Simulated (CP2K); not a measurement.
# BLYP-D3(BJ)/DZVP-MOLOPT-SR-GTH (core potential) run of SiS (SMILES [Si-]#[S+])

What is the vertical ionisation energy of SiS at BLYP-D3(BJ)/DZVP-MOLOPT-SR-GTH (core potential)? 

The results are computed with CP2K 2026.2.

2 further runs of the same task are left out: 2 that didn't finish.

**The experiment to reproduce.**

NIST CCCBDB quotes, for the gas: dipole moment 1.73 D.

How close the calculation comes is told below.

## Step 1: The molecule

SiS has 2 atoms, charge 0, and is taken as a singlet. As SMILES, `[Si-]#[S+]`. Geometry: the measured bond length.

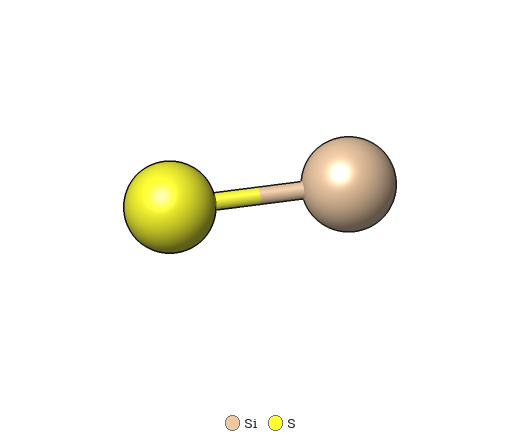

The structure, seen from a chosen angle (silicon light orange, sulfur yellow).

## Step 2: The energy at BLYP-D3(BJ)/DZVP-MOLOPT-SR-GTH (core potential)

File calc.inp:

```
&GLOBAL
 PROJECT_NAME calc
 RUN_TYPE ENERGY
 PRINT_LEVEL MEDIUM
&END GLOBAL
&FORCE_EVAL
 METHOD QS
 &DFT
  BASIS_SET_FILE_NAME BASIS_MOLOPT
  POTENTIAL_FILE_NAME GTH_POTENTIALS
  ! Quickstep
  &QS
   METHOD GPW
   EPS_DEFAULT 1.0E-10
  &END QS
  &MGRID
   CUTOFF 400
   REL_CUTOFF 50
   NGRIDS 4
  &END MGRID
  ! no periodic images
  &POISSON
   PERIODIC NONE
   POISSON_SOLVER MULTIPOLE
  &END POISSON
  ! SCF settings
  &SCF
   SCF_GUESS ATOMIC
   EPS_SCF 1.0E-06
   MAX_SCF 150
   ADDED_MOS 10
   &DIAGONALIZATION
    ALGORITHM STANDARD
   &END DIAGONALIZATION
   &MIXING
    METHOD BROYDEN_MIXING
    ALPHA 0.3
    NBUFFER 8
   &END MIXING
  &END SCF
  &XC
   &XC_FUNCTIONAL BLYP
   &END XC_FUNCTIONAL
   &VDW_POTENTIAL
    POTENTIAL_TYPE PAIR_POTENTIAL
    &PAIR_POTENTIAL
     TYPE DFTD3(BJ)
     PARAMETER_FILE_NAME dftd3.dat
     REFERENCE_FUNCTIONAL BLYP
     R_CUTOFF 15
    &END PAIR_POTENTIAL
   &END VDW_POTENTIAL
  &END XC
  ! extra output
  &PRINT
   &MOMENTS
    PERIODIC F
    REFERENCE COM
    MAX_MOMENT 1
   &END MOMENTS
   &MO ON
    ENERGIES T
    OCCUPATION_NUMBERS T
    NDIGITS 6
    &EACH
     QS_SCF 0
    &END EACH
    ADD_LAST NUMERIC
   &END MO
   &HIRSHFELD OFF
   &END HIRSHFELD
  &END PRINT
 &END DFT
 &SUBSYS
  &CELL
   ABC 7 7 8.9
   PERIODIC NONE
  &END CELL
  &COORD
   Si     0.000000     0.000000     0.000000
   S      0.000000     0.000000     1.929321
  &END COORD
  &TOPOLOGY
   &CENTER_COORDINATES
   &END CENTER_COORDINATES
  &END TOPOLOGY
  &KIND Si
   BASIS_SET DZVP-MOLOPT-SR-GTH-q4
   POTENTIAL GTH-BLYP-q4
  &END KIND
  &KIND S
   BASIS_SET DZVP-MOLOPT-SR-GTH-q6
   POTENTIAL GTH-BLYP-q6
  &END KIND
 &END SUBSYS
&END FORCE_EVAL
```

Started as:

```bash
$ OMP_NUM_THREADS=1 cp2k.psmp -i calc.inp -o calc.out
```

Output (excerpt; [...] marks lines left out):

```text
CP2K| version string:                                       CP2K version 2026.2
[...]
 GLOBAL| Method name                                                        CP2K
[...]
 GLOBAL| Run type                                                         ENERGY
[...]
 DFT| Spin restricted Kohn-Sham (RKS) calculation                            RKS
 DFT| Multiplicity                                                             1
[...]
 DFT| Charge                                                                   0
[...]
 FUNCTIONAL| BECKE88:
 FUNCTIONAL| LYP:
[...]
 QS| Method:                                                                 GPW
[...]
 QS| Density cutoff [a.u.]:                                                200.0
[...]
 QS| Relative density cutoff [a.u.]:                                        25.0
[...]
                             - Atoms:                                          2
[...]
                             - Spherical basis functions:                     26
[...]
 Number of electrons:                                                         10
[...]
     1 NoMix/Diag. 0.30E+00    0.3     0.65790234       -13.9298663141 -1.39E+01
[...]
    16 Broy./Diag. 0.30E+00    0.4     0.00000060       -14.0402150872 -1.02E-07
  *** SCF run converged in    16 steps ***
[...]
  Overlap energy of the core charge distribution:               0.00000001349394
  Self energy of the core charge distribution:                -34.43754600875916
  Core Hamiltonian energy:                                      7.54013540013475
  Hartree energy:                                              16.14631202251002
  Exchange-correlation energy:                                 -3.28533505120849
  Dispersion energy:                                           -0.00378146336869
  Total energy:                                               -14.04021508719764
[...]
                     Mulliken Population Analysis
 #  Atom  Element  Kind  Atomic population                           Net charge
       1     Si       1          3.938605                              0.061395
       2     S        2          6.061395                             -0.061395
 # Total charge                             10.000000                  0.000000
[...]
  Dipole moment [Debye]
    X=  0.8076476E-06 Y=  0.8076981E-06 Z= -0.1389623E+01  Total=      1.3896232
 ENERGY| Total FORCE_EVAL ( QS ) energy [hartree]            -14.040215087197645
[...]
```

Run time: 7.2 s. Hardware: 1 thread of Arm Neoverse V2, shared host; peak memory 0.73 GiB.

## Step 3: The doublet cation at the same level

File molecule.xyz:

```xyz
2

Si     0.000000     0.000000     0.000000
S      0.000000     0.000000     1.929321
```

File run.inp:

```
&global
  project_name run
  run_type ENERGY
  print_level MEDIUM
&end global

&force_eval
  method QUICKSTEP
  &dft
    basis_set_file_name BASIS_MOLOPT
    potential_file_name GTH_POTENTIALS
    charge 1
    multiplicity 2
    uks T
    &qs
      method GPW
      eps_default 1.0E-10
    &end qs
    # plane-wave cutoff in Ry
    &mgrid
      cutoff 400
      rel_cutoff 50
      ngrids 4
    &end mgrid
    &poisson
      periodic NONE
      poisson_solver MULTIPOLE
    &end poisson
    &scf
      scf_guess ATOMIC
      eps_scf 1.0E-06
      max_scf 30
      &ot ON
        minimizer DIIS
        preconditioner FULL_ALL
      &end ot
      &outer_scf
        eps_scf 1.0E-06
        max_scf 5
      &end outer_scf
    &end scf
    # functional
    &xc
      &xc_functional BLYP
      &end xc_functional
      &vdw_potential
        potential_type PAIR_POTENTIAL
        &pair_potential
          type DFTD3(BJ)
          parameter_file_name dftd3.dat
          reference_functional BLYP
          r_cutoff 15
        &end pair_potential
      &end vdw_potential
    &end xc
    &print
      &moments
        periodic F
        reference COM
        max_moment 1
      &end moments
      &mo_cubes
        nlumo 3
        nhomo -1
        write_cube F
      &end mo_cubes
      &hirshfeld OFF
      &end hirshfeld
    &end print
  &end dft
  &subsys
    &cell
      abc [angstrom] 7 7 8.9
      periodic NONE
    &end cell
    &topology
      coord_file_name molecule.xyz
      coord_file_format XYZ
      &center_coordinates
      &end center_coordinates
    &end topology
    &kind Si
      basis_set DZVP-MOLOPT-SR-GTH-q4
      potential GTH-BLYP-q4
    &end kind
    &kind S
      basis_set DZVP-MOLOPT-SR-GTH-q6
      potential GTH-BLYP-q6
    &end kind
  &end subsys
&end force_eval
```

Started as:

```bash
$ OMP_NUM_THREADS=1 cp2k.psmp run.inp > run.out
```

Output (excerpt; [...] marks lines left out):

```text
CP2K| version string:                                       CP2K version 2026.2
[...]
 GLOBAL| Method name                                                        CP2K
[...]
 GLOBAL| Run type                                                         ENERGY
[...]
 DFT| Spin unrestricted (spin-polarized) Kohn-Sham calculation               UKS
 DFT| Multiplicity                                                             2
[...]
 DFT| Charge                                                                   1
[...]
 FUNCTIONAL| BECKE88:
 FUNCTIONAL| LYP:
[...]
 QS| Method:                                                                 GPW
[...]
 QS| Density cutoff [a.u.]:                                                200.0
[...]
 QS| Relative density cutoff [a.u.]:                                        25.0
[...]
                             - Atoms:                                          2
[...]
                             - Spherical basis functions:                     26
[...]
 Number of electrons:                                                          5
[...]
     1 OT DIIS     0.15E+00    0.7     0.19767557       -12.9960521380 -1.30E+01
[...]
    15 OT DIIS     0.15E+00    0.7     0.00000039       -13.6771226406 -1.73E-10
  *** SCF run converged in    15 steps ***
[...]
  Overlap energy of the core charge distribution:               0.00000001349394
  Self energy of the core charge distribution:                -34.43754600875916
  Core Hamiltonian energy:                                      7.15159951112558
  Hartree energy:                                              16.60327367353887
  Exchange-correlation energy:                                 -2.99066836664556
  Dispersion energy:                                           -0.00378146336869
  Total energy:                                               -13.67712264061502
[...]
                     Mulliken Population Analysis
 #  Atom  Element  Kind  Atomic population (alpha,beta) Net charge  Spin moment
       1     Si       1         2.010828     1.408916     0.580256     0.601913
       2     S        2         2.989172     2.591084     0.419744     0.398087
 # Total charge and spin        5.000000     4.000000     1.000000     1.000000
[...]
  Dipole moment [Debye]
    X=  0.1278422E-04 Y=  0.1078895E-04 Z= -0.3288611E+01  Total=      3.2886110
[...]
 HOMO - LUMO gap [eV] :    0.362781
 ENERGY| Total FORCE_EVAL ( QS ) energy [hartree]            -13.677122640615019
[...]
```

Wall time 33 s (1 thread of Arm Neoverse V2, shared host); peak memory 0.56 GiB.

## Step 4: What came out

Level: BLYP-D3(BJ)/DZVP-MOLOPT-SR-GTH (core potential).

| quantity | value |
| --- | --- |
| singlet SiS: total energy | -14.04022 Eh |
| singlet SiS: dipole moment | 1.39 D |
| singlet SiS: HOMO energy | -6.27 eV |
| singlet SiS: LUMO energy | -2.44 eV |
| singlet SiS: HOMO–LUMO gap | 3.83 eV |
| singlet SiS: dispersion energy | -9.93 kJ/mol |
| doublet cation: total energy | -13.67712 Eh |
| doublet cation: HOMO energy (highest over α and β) | -13.78 eV |
| doublet cation: LUMO energy (lowest over α and β) | -13.42 eV |
| doublet cation: dispersion energy | -9.93 kJ/mol |
| doublet cation: ⟨S²⟩ | 0.756 |
| vertical ionisation energy (to the doublet cation) | 9.880 eV |

What this shows: The vertical ionisation energy comes to 9.88 eV (228 kcal/mol). −ε(HOMO) before ionisation, 6.27 eV, is 3.61 eV below this ionisation energy. At BLYP-D3(BJ)/DZVP-MOLOPT-SR-GTH: The measured dipole moment is 1.73 D (NIST CCCBDB); the computed value is 0.34 D (20 %) too low.
